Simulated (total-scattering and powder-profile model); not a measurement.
# When intensities mislead: texture in SrHgGeSe₄

SrHgGeSe₄ in the orthorhombic space group Ama2; a = 10.838 Å, b = 10.746 Å and c = 6.638 Å. The lines were simulated for Cu Kα₁ radiation, once for crystallites that point in all directions alike and once for a sample with a preferred orientation. Lines that stand closer than their width are drawn as one, and each pattern is scaled to its own strongest.

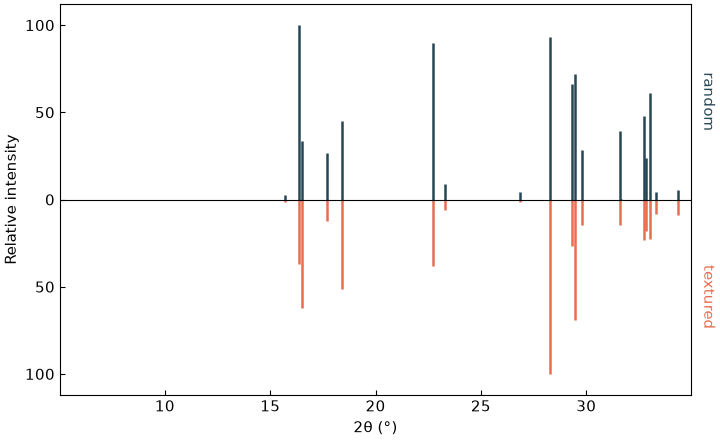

The clearest sign is the peak at 16.3°, (200): 100 % of the strongest in the random powder, 37 % in the textured one. The texture follows the March–Dollase function with parameter 0.7, under 1: crystallites lie mostly with (010) planes parallel to the sample's surface, as plates do, and reflections of planes near to them gain. All lines stay in place. Only the intensities mislead, for instance when they are used to find atomic positions or phase fractions.
